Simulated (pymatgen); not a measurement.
# HgSb₂O₆ in two crystal structures

HgSb₂O₆ is shown here in two structures: tetragonal P4₂/mnm with a = 4.925 Å and c = 9.807 Å, and trigonal P3̄1m with a = 5.298 Å and c = 4.924 Å; both cells were computed by DFT. Both patterns are computed, not measured: kinematic X-ray intensities for X-rays of 0.9784 Å from 2° to 30°, with B factors of 0.9 to 1.7 Å² and neutral spherical atoms. Lines under 1 % of the strongest are left out.

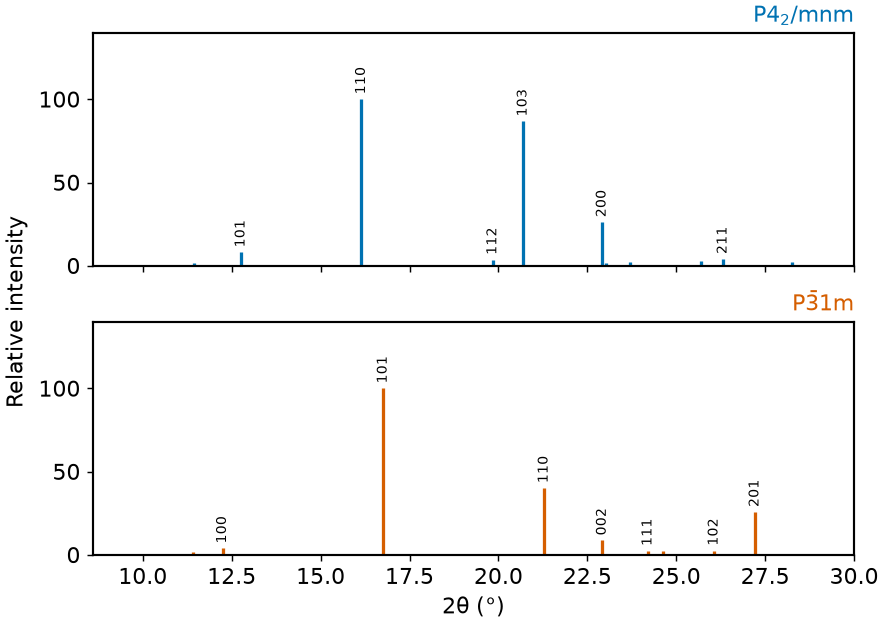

A line at 16.15° (100 %) points to P4₂/mnm: P3̄1m has none within 0.6° of it. A line at 16.76° (100 %) points to P3̄1m: P4₂/mnm has none within 0.6° of it. Both take about 13.2 Å³ an atom, so the density would hardly tell them apart. The simulation doesn't tell which of the two is stable.

Wall times of the underlying runs (pymatgen, X-ray powder pattern, HgSb2O6): 2 runs, 1.5 s each, on 1 thread of Arm Neoverse V1, shared host.
